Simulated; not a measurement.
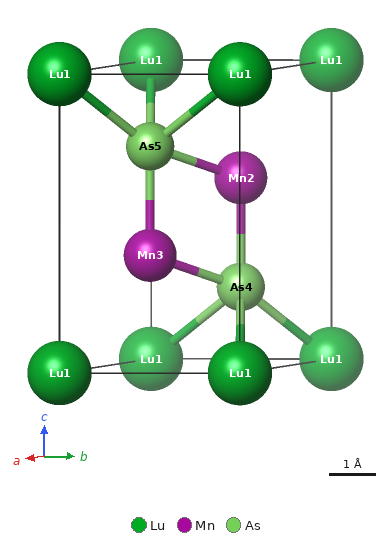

The structure as given in the input (ball-and-stick view of the cell of the calculation, seen at an oblique angle; atoms are numbered from 1 in the order of the input). An atom can appear more than once, as a periodic image. Near neighbours in the periodic cell (some may lie outside the picture): Lu has 6 As at 2.85 Å; Mn has 4 As at 2.40 to 2.42 Å; As has 3 Lu at 2.85 Å and 4 Mn at 2.40 to 2.42 Å.

## Single-point calculation of LuMn2As2

- system: LuMn2As2 (5 atoms in the cell)
- method: DFT, PBE, plane waves, PAW, spin-polarised

The structure derives from an entry of the Crystallography Open Database. Figures and captions count atoms from 1; the log counts them from 0 in places.

## Input file
```yaml
crystal:
  lattice:
    - [3.9611907751, 0.0, 0.0]
    - [-1.9805953876, 3.4304918405, 0.0]
    - [0.0, 0.0, 6.5911502706]
  atoms:
    - { symbol: Lu, position: [0.0, 0.0, 0.0] }
    - { symbol: Mn, position: [0.3333333333, 0.6666666667, 0.6219776425], spin: 2.64 }
    - { symbol: Mn, position: [0.6666666667, 0.3333333333, 0.3780223575], spin: 2.64 }
    - { symbol: As, position: [0.3333333333, 0.6666666667, 0.2571177474] }
    - { symbol: As, position: [0.6666666667, 0.3333333333, 0.7428822526] }
basis:
  ecutwfc: 420
  precision: f64
kpoints:
  mp_grid: { grid: [9, 9, 6] }
hamiltonian:
  xc: pbe
scf:
  occupations: { method: gaussian, width: 0.15 }
  lower_state_search: "off"
  eigensolver: { kind: davidson }
output:
  forces: true
  eigenvalues: true
  stress: true
magnetization:
  spin_polarized: true
```

Run on 8 threads of Arm Neoverse V1, 24 GiB of memory available, shared host.

Run as:
```bash
dft run input.yaml --threads 8 --pin off --max-ram 14336MiB --backend cpu --events-out ev --progress --plain --runs-dir out
```

## Output
```
Engine: dft, aarch64-unknown-linux-gnu
Pseudopotentials: kind: paw
Pseudopotential: Lu, paw, valence charge 25, recommended cutoff 420 eV (normal), Lu.paw
Pseudopotential: Mn, paw, valence charge 15, recommended cutoff 420 eV (normal), Mn.paw
Pseudopotential: As, paw, valence charge 15, recommended cutoff 420 eV (normal), As.paw
Functional definition: PBE
  parameter kappa = 0.804
  parameter beta = 0.06672455060314922
  exchange = pbe_x(kappa = kappa, mu = beta*pi^2/3)
  correlation = pbe_c(beta = beta)
Crystal: 5 atoms, lattice volume = 89.566 Å³
Basis set: ecut = 420 eV, 1763 PW (Γ), exchange–correlation on 54×54×90 points (8 copies of the dense FFT grid, shifted against one another)
Bands: 55, of which v1, the nominal top of the filled ones, is band 43 counted from 1 (42 counted from 0)
Symmetry: 12 space group operations
Space group: P-3m1 (ITA 164), of the structure as read, at distance tolerance 4.5e-5 Å
Magnetic group: BNS 164.85 (UNI 1315), of the structure as read, at distance tolerance 4.5e-5 Å
k-points: 62 of 486
Non-local potential: Lu, projectors of the file, l = 0: 3, l = 1: 2, l = 2: 2, l = 3: 3
Non-local potential: Mn, projectors of the file, l = 0: 3, l = 1: 2, l = 2: 3, l = 3: 1
Non-local potential: As, projectors of the file, l = 0: 2, l = 1: 2, l = 2: 3, l = 3: 1
PAW form: soft (Blöchl's): semilocal exchange-correlation on the pseudo side does not see the compensation charge
PAW one-centre angular grid: Lu, 590 points (default); XC on 64 Gauss nodes
PAW one-centre angular grid: Mn, 590 points (default); XC on 64 Gauss nodes
PAW one-centre angular grid: As, 590 points (default); XC on 64 Gauss nodes
Initial density: superposition of atomic densities (chi_scale 0.1, normalization cell, long waves kept (reshape's long-wave potential 0.08 eV rms))
Starting moments: Σ|m| = 5.28 μB on 2 of 5 sites
Initial wavefunctions: pseudopotential atomic-orbital guess
Functional: x = pbe(κ = 0.804, μ = 0.2195149727645171), c = pbe(β = 0.06672455060314922)
iter 1 solved again at ethr=8.53e-3 eV; its pass at ethr=1.00e-1 eV (dr2=7.25e0 eV) is discarded
SCF iter   1: F=—  HF=-32246.721216 eV  |F-HF|=—  |Δ(HF+E_count)|=         —  Δρ=3.97e-2 (↑3.97e-2 ↓3.95e-2)  dr2=7.26e0  dr2_m=1.15e-1  M=4.887 μB ∫|m|=5.323 μB  β_m=1.00  ethr=8.53e-3  ⟨swp⟩=2.8  Hψ=31913  notcnv=0
preconditioner: auto → Kerker (q_TF=auto, 2.705 Å⁻¹)  [metal: Δε(μ)=0.004 eV  Ē_g=8.729 eV  σ=0.150 eV  W_gap=0.02  n_scr=34 (ndim 8)  ℏωp=25.1 eV  f_vac=0.000  D(μ)=3.55/eV (n_scr^D=34)]
spin=Collinear: Kerker preconditioning applied to the charge; magnetization (m = ρ↑ − ρ↓) channel mixes plain (no charge-response kernel on spin).
SCF iter   2: F=—  HF=-32245.912070 eV  |F-HF|=—  |Δ(HF+E_count)|=   8.09e-1  Δρ=2.38e-2 (↑2.38e-2 ↓2.37e-2)  dr2=4.04e0  dr2_m=2.22e-2  M=4.989 μB ∫|m|=5.537 μB  β_m=1.00  ethr=8.53e-3  ⟨swp⟩=2.7  Hψ=13791  notcnv=0
SCF iter   3: F=—  HF=-32245.275865 eV  |F-HF|=—  |Δ(HF+E_count)|=   6.36e-1  Δρ=1.28e-2 (↑1.28e-2 ↓1.26e-2)  dr2=1.23e0  dr2_m=1.04e-3  M=5.012 μB ∫|m|=5.575 μB  β_m=1.00  ethr=4.76e-3  ⟨swp⟩=3.3  Hψ=14585  notcnv=0  defer=7
SCF iter   4: F=—  HF=-32244.956259 eV  |F-HF|=—  |Δ(HF+E_count)|=   3.20e-1  Δρ=5.34e-3 (↑5.34e-3 ↓4.52e-3)  dr2=1.65e-1  dr2_m=1.07e-3  M=5.022 μB ∫|m|=5.562 μB  β_m=0.30  ethr=1.45e-3  ⟨swp⟩=4.3  Hψ=17612  notcnv=0  defer=8
SCF iter   5: F=—  HF=-32245.035379 eV  |F-HF|=—  |Δ(HF+E_count)|=   7.91e-2  Δρ=6.28e-3 (↑5.94e-3 ↓6.28e-3)  dr2=1.42e-1  dr2_m=7.42e-4  M=5.009 μB ∫|m|=5.541 μB  β_m=0.30  ethr=1.94e-4  ⟨swp⟩=4.1  Hψ=18999  notcnv=0  defer=3
SCF iter   6: F=—  HF=-32245.029965 eV  |F-HF|=—  |Δ(HF+E_count)|=   5.41e-3  Δρ=4.71e-3 (↑4.18e-3 ↓4.71e-3)  dr2=8.17e-2  dr2_m=6.94e-4  M=4.998 μB ∫|m|=5.532 μB  β_m=0.30  ethr=1.67e-4  ⟨swp⟩=3.0  Hψ=13054  notcnv=0
iter 7 solved again at ethr=7.53e-6 eV; its pass at ethr=9.62e-5 eV (dr2=6.40e-3 eV) is discarded
SCF iter   7: F=—  HF=-32245.003105 eV  |F-HF|=—  |Δ(HF+E_count)|=   2.69e-2  Δρ=1.83e-3 (↑1.42e-3 ↓1.83e-3)  dr2=6.46e-3  dr2_m=3.88e-4  M=5.005 μB ∫|m|=5.539 μB  β_m=0.30  ethr=7.53e-6  ⟨swp⟩=2.4  Hψ=26865  notcnv=0  defer=1
SCF iter   8: F=—  HF=-32245.014666 eV  |F-HF|=—  |Δ(HF+E_count)|=   1.16e-2  Δρ=1.06e-3 (↑1.04e-3 ↓1.06e-3)  dr2=2.51e-3  dr2_m=2.35e-4  M=5.015 μB ∫|m|=5.544 μB  β_m=1.00  ethr=7.53e-6  ⟨swp⟩=4.0  Hψ=17557  notcnv=0  defer=1
SCF iter   9: F=—  HF=-32245.019308 eV  |F-HF|=—  |Δ(HF+E_count)|=   4.64e-3  Δρ=5.90e-4 (↑5.90e-4 ↓5.42e-4)  dr2=9.78e-4  dr2_m=2.19e-5  M=5.023 μB ∫|m|=5.548 μB  β_m=1.00  ethr=2.96e-6  ⟨swp⟩=4.0  Hψ=15926  notcnv=0
SCF iter  10: F=—  HF=-32245.020377 eV  |F-HF|=—  |Δ(HF+E_count)|=   1.07e-3  Δρ=7.40e-4 (↑7.26e-4 ↓7.40e-4)  dr2=1.68e-3  dr2_m=5.32e-6  M=5.026 μB ∫|m|=5.551 μB  β_m=1.00  ethr=1.15e-6  ⟨swp⟩=4.1  Hψ=17156  notcnv=0  defer=1
SCF iter  11: F=—  HF=-32245.020276 eV  |F-HF|=—  |Δ(HF+E_count)|=   1.01e-4  Δρ=2.71e-4 (↑2.38e-4 ↓2.71e-4)  dr2=1.56e-4  dr2_m=3.11e-6  M=5.025 μB ∫|m|=5.549 μB  β_m=0.30  ethr=1.15e-6  ⟨swp⟩=4.0  Hψ=15073  notcnv=0
Mixer restart at iter 11: flushing history
spin-set hold released at iteration 11 (site moments contracting): the magnetisation degrees of freedom join the quasi-Newton model from the next iteration; the mixer history was flushed
SCF iter  12: F=—  HF=-32245.020462 eV  |F-HF|=—  |Δ(HF+E_count)|=   1.87e-4  Δρ=2.29e-4 (↑2.04e-4 ↓2.29e-4)  dr2=1.10e-4  dr2_m=4.12e-6  M=5.025 μB ∫|m|=5.549 μB  β_m=0.61  ethr=1.83e-7  ⟨swp⟩=3.0  Hψ=13862  notcnv=0
SCF iter  13: F=—  HF=-32245.020728 eV  |F-HF|=—  |Δ(HF+E_count)|=   2.66e-4  Δρ=1.59e-4 (↑1.30e-4 ↓1.59e-4)  dr2=6.94e-5  dr2_m=2.77e-6  M=5.026 μB ∫|m|=5.548 μB  β_m=0.62  ethr=1.29e-7  ⟨swp⟩=3.8  Hψ=14998  notcnv=0
SCF iter  14: F=—  HF=-32245.020725 eV  |F-HF|=—  |Δ(HF+E_count)|=   2.87e-6  Δρ=1.44e-4 (↑1.44e-4 ↓7.94e-5)  dr2=4.10e-5  dr2_m=2.02e-6  M=5.026 μB ∫|m|=5.547 μB  β_m=0.53  ethr=8.17e-8  ⟨swp⟩=4.0  Hψ=15128  notcnv=0
SCF iter  15: F=—  HF=-32245.020720 eV  |F-HF|=—  |Δ(HF+E_count)|=   5.08e-6  Δρ=3.57e-5 (↑3.57e-5 ↓3.31e-5)  dr2=1.83e-6  dr2_m=6.18e-7  M=5.026 μB ∫|m|=5.547 μB  β_m=0.74  ethr=4.82e-8  ⟨swp⟩=3.0  Hψ=12733  notcnv=0
SCF iter  16: F=—  HF=-32245.020723 eV  |F-HF|=—  |Δ(HF+E_count)|=   2.31e-6  Δρ=1.99e-5 (↑1.99e-5 ↓1.32e-5)  dr2=9.80e-7  dr2_m=8.46e-8  M=5.026 μB ∫|m|=5.547 μB  β_m=0.83  ethr=2.15e-9  ⟨swp⟩=4.2  Hψ=16887  notcnv=0
SCF iter  17: F=—  HF=-32245.020723 eV  |F-HF|=—  |Δ(HF+E_count)|=   2.71e-7  Δρ=1.48e-5 (↑1.28e-5 ↓1.48e-5)  dr2=5.94e-7  dr2_m=1.15e-8  M=5.026 μB ∫|m|=5.547 μB  β_m=0.68  ethr=1.15e-9  ⟨swp⟩=4.0  Hψ=16269  notcnv=0
SCF iter  18: F=—  HF=-32245.020723 eV  |F-HF|=—  |Δ(HF+E_count)|=   2.33e-7  Δρ=7.09e-6 (↑6.11e-6 ↓7.09e-6)  dr2=1.76e-7  dr2_m=4.12e-9  M=5.026 μB ∫|m|=5.547 μB  β_m=0.84  ethr=6.99e-10  ⟨swp⟩=4.0  Hψ=14318  notcnv=0
SCF iter  19: F=-32245.020723 eV  HF=-32245.020723 eV  |F-HF|=7.66e-8  |Δ(HF+E_count)|=   6.79e-8  Δρ=4.90e-6 (↑4.90e-6 ↓2.24e-6)  dr2=6.55e-8  dr2_m=1.99e-9  M=5.026 μB ∫|m|=5.547 μB  ethr=2.07e-10  ⟨swp⟩=4.0  Hψ=16019  notcnv=0
SCF 1 converged in 19 iterations: F = -32245.020723 eV  dr2 = 6.55e-8
  Residual-converged pass: ⟨swp⟩=3.3  Hψ=13030  notcnv=0  max |occ|·‖R‖ = 6.7e-6 eV (tolerance 6.7e-6 eV)  dr2=6.53e-8  dr2_m=2.01e-9  dr2_onsite=3.86e-8  max |Δocc| = 9.9e-9
  greatest PAW one-centre occupation: 1.001 electrons in one spin orbital (limit 2), on the Mn atom at site 2 (counted from 0), in its partial waves of l = 1
```

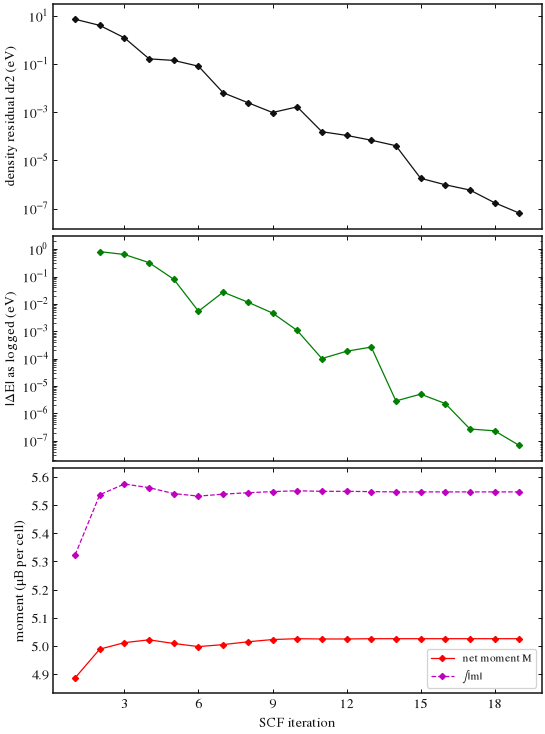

Convergence of the self-consistent field: density residual dr2, size of the energy change and magnetic moment against the SCF iteration. The residual falls almost steadily, with no more than small rises. The net moment goes from 4.9 to 5.0 μB per cell.

```
SCF converged after 19 iterations
Magnetization: 5.0265 μB (45.0132 up, 39.9868 down)
Absolute magnetization: 5.5457 μB (∫|ρ↑−ρ↓|, with the PAW one-centre terms)
Spin contamination: 0.1876 ħ² per cell (⟨S²⟩ above its minimum at these occupations)
Per-site moments (μB) at R_I (Å): [(-0.01575778021665267, 1.1741664509183367), (2.4204229187613944, 0.9919991384817743), (2.420422918761394, 0.9919991384817741), (-0.05778089614408544, 0.9919991384817743), (-0.05778089614408484, 0.9919991384817741)]
Free energy (F): -32245.020723 eV
Harris-Foulkes:  -32245.020723 eV  (|F-HF|=7.66e-8)
Internal energy: -32244.984176 eV  (E = F + TS)
E sigma→0 (E₀):  -32245.002449 eV
Entropy (-TS):   -0.036547 eV (-7.309 meV/atom)
Fermi energy:    14.562280 eV
--- Per-component energies (eV) ---
  E_band       = -813.553237
  E_kinetic    = 1242.207651
  E_local      = -13587.722017  (includes V_loc(G=0)·N_el)
  E_nonlocal   = -275.645788
  E_hartree    = 6154.825294
  E_xc         = -606.500740
  E_vxc        = -711.459998  (∫ρ·V_xc dr)
  E_paw        = -13650.692684  (= ΣΔE_a)
  E_vpaw       = 209.411539  (= ΣTr[D̂ρ^β])
  E_aug_tail   = 0.000037  (compensation charges beyond the density's cutoff)
  E_ewald      = -11521.455929
  E_smearing   = -0.036547  (= −TS)
  E_closure    = 0.000000  (closes the sum)
  Σ components = -32245.020723   (vs F -32245.020723, Δ=0.00e0)
--- Forces (eV/Å), atoms counted from 1 ---
  atom   1  Lu     0.00000000    -0.00000000     0.00000000
  atom   2  Mn     0.00000000     0.00000000     0.00394607
  atom   3  Mn    -0.00000000     0.00000000    -0.00394607
  atom   4  As     0.00000000     0.00000000    -0.02522265
  atom   5  As    -0.00000000    -0.00000000     0.02522265
  max |Σ_I F_I| component: 3.47e-18 eV/Å
--- Stress (GPa, compression-positive) ---
        0.004091       0.000000      -0.000000
        0.000000       0.004091      -0.000000
       -0.000000      -0.000000       0.202153
  P = ⅓ Tr σ = 0.0701 GPa (0.701 kbar)
--- Band table (eV; the first three rows and the last of 124) ---
  k-point 0 ↑: bands = ["-65.7137", "-65.6966", "-41.7325", "-34.5606", "-34.5606", "-34.5117", "-34.5117", "-34.3791", "-34.3328", "-20.9526", "-20.9526", "-20.9515", "-20.9515", "-20.9472", "-20.9455", "-20.9309", "-20.9309", "-20.9301", "-20.9301", "-12.4959", "-12.3879", "-12.3879", "1.8378", "3.2459", "8.6017", "9.4089", "9.4189", "9.4189", "9.4764", "9.4818", "9.4818", "9.5165", "10.7427", "10.7427", "10.8147", "10.8147", "10.9731", "12.3488", "12.3488", "13.1305", "13.5459", "13.5459", "14.6917", "14.6917", "16.1484", "16.1921", "16.7051", "16.7051", "16.9154", "16.9154", "16.9753", "18.4341", "18.8539", "18.8539", "21.1310"]
  k-point 1 ↑: bands = ["-65.7137", "-65.6966", "-41.7325", "-34.5606", "-34.5606", "-34.5117", "-34.5117", "-34.3791", "-34.3328", "-20.9525", "-20.9525", "-20.9515", "-20.9515", "-20.9473", "-20.9455", "-20.9308", "-20.9308", "-20.9301", "-20.9301", "-12.4960", "-12.3879", "-12.3879", "1.9132", "3.1233", "8.7214", "9.4046", "9.4217", "9.4217", "9.4770", "9.4816", "9.4816", "9.5165", "10.5978", "10.5978", "10.9606", "10.9606", "10.9705", "12.4041", "12.4041", "13.1190", "13.4935", "13.4935", "14.6843", "14.6843", "15.2714", "16.4726", "16.4726", "16.6891", "17.0500", "17.0500", "17.5981", "18.3617", "19.0841", "19.0841", "21.1763"]
  k-point 2 ↑: bands = ["-65.7137", "-65.6966", "-41.7325", "-34.5606", "-34.5606", "-34.5117", "-34.5117", "-34.3791", "-34.3328", "-20.9524", "-20.9524", "-20.9516", "-20.9516", "-20.9474", "-20.9454", "-20.9307", "-20.9307", "-20.9303", "-20.9303", "-12.4963", "-12.3879", "-12.3879", "2.1290", "2.8181", "8.9819", "9.3843", "9.4275", "9.4275", "9.4775", "9.4812", "9.4812", "9.5165", "10.4704", "10.4704", "10.9545", "11.0900", "11.0900", "12.5290", "12.5290", "13.0978", "13.3821", "13.3821", "14.6193", "14.6595", "14.6595", "16.2071", "16.2071", "16.8989", "17.1387", "17.1387", "17.9678", "18.9618", "19.6742", "19.6742", "21.0645"]
  k-point 61 ↓: bands = ["-62.9904", "-62.9904", "-41.7373", "-31.9338", "-31.9338", "-31.8026", "-31.7571", "-31.7571", "-31.7279", "-20.9655", "-20.9655", "-20.9653", "-20.9642", "-20.9525", "-20.9525", "-20.9461", "-20.9461", "-20.9461", "-20.9459", "-12.4868", "-12.4769", "-12.4769", "3.4124", "3.4124", "9.4243", "9.4307", "9.4307", "9.4741", "9.4769", "9.4769", "9.5001", "9.7708", "9.7708", "9.9769", "10.7308", "11.6847", "11.6847", "13.6872", "14.1063", "14.1063", "14.2633", "15.2043", "15.8066", "15.8066", "16.2764", "16.2764", "16.7254", "17.7369", "18.1903", "18.1903", "20.4243", "20.4243", "21.1045", "21.1045", "21.3759"]
```

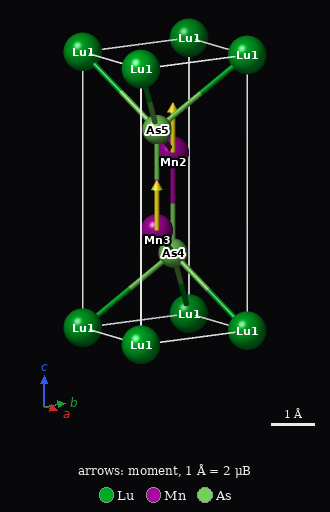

Magnetic moments of the sites as yellow arrows (ball-and-stick view of the cell of the calculation, seen slightly off an axis; atoms are numbered from 1 in the order of the input); small moments hardly show. The run is collinear, so the axis drawn is arbitrary. Site moments: Mn2, Mn3 (2.42 μB); As4, As5 (−0.06 μB). They are counted near the atoms and needn't add up to the moment of the cell.

## Results in brief

```json
{"quantity": "outcome", "value": "converged"}
{"quantity": "space group (tolerance 0.01 Å)", "value": "P-3m1 (164)"}
{"quantity": "electrons treated", "value": "85"}
{"quantity": "free energy", "value": "−32245.0207 eV"}
{"quantity": "Fermi energy", "value": "14.562 eV"}
{"quantity": "gap on the k-point mesh", "value": "none (metallic)"}
{"quantity": "net moment of the cell", "value": "5.03 μB"}
{"quantity": "integrated absolute moment", "value": "5.55 μB"}
{"quantity": "pressure", "value": "0.07 GPa"}
{"quantity": "largest force (length of the vector)", "value": "0.025 eV/Å"}
{"quantity": "wall time", "value": "14 s (CPU time 1.7 min)"}
{"quantity": "peak memory", "value": "0.77 GiB"}
```

## Remarks

Settings chosen away from the usual ones: scf.occupations.width set to 0.15 (from 0.05); scf.eigensolver.kind set to davidson; basis.precision set to f64.
